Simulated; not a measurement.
# Magnons of NaVSe₂

NaVSe₂ (space group R3̄m, No. 166), a = 3.763 Å and c = 20.312 Å. Magnons computed with PBEsol with a Hubbard term (U − J = 3.2 eV on V, a chosen value on which the result depends), from exchange couplings between the atomic moments.

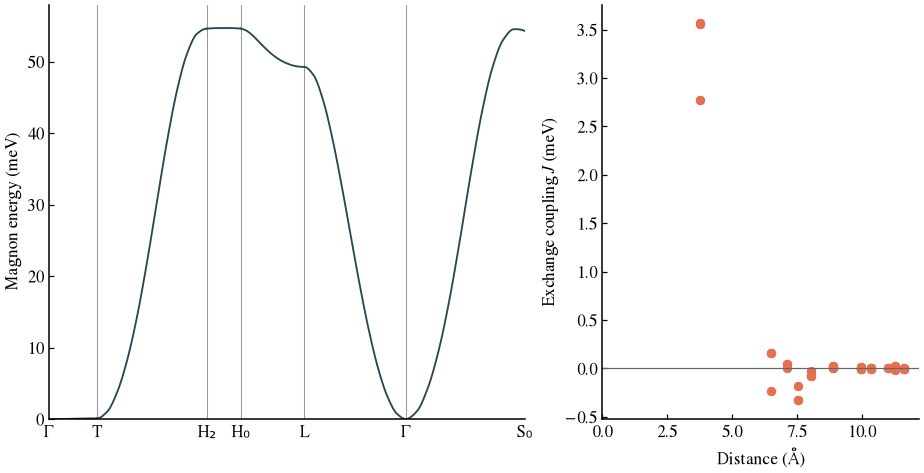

The order computed is ferromagnetic, with moments of 1.96 μB on V. It is the lowest of the few orders that were tried for this material, which needn't be the order found in nature. The one branch reaches up to 54.7 meV, at H₂ and H₀. From Γ towards T the energy starts as the square of the wavevector, as it should in a ferromagnet. The right-hand panel shows the strongest couplings. The largest, 3.6 meV between V atoms 3.76 Å apart, favours parallel moments. Energies are minus the sum of J e·e′ over all pairs, each counted twice, with unit vectors e. The calculation knows no magnetic anisotropy, which would open a small gap at Γ.

The structure is taken as given: this run doesn't tell whether it is the form that the compound takes at room conditions.

Cost of the run (SCF, exchange couplings and bands, from a saved state, PBEsol+U, spin-polarised, NaVSe2, 4 atoms, k-mesh 8×8×8, cutoff 420 eV): 22 min of wall time on 4 threads of Arm Neoverse V1, shared host. The earlier runs whose files it reads are not counted.
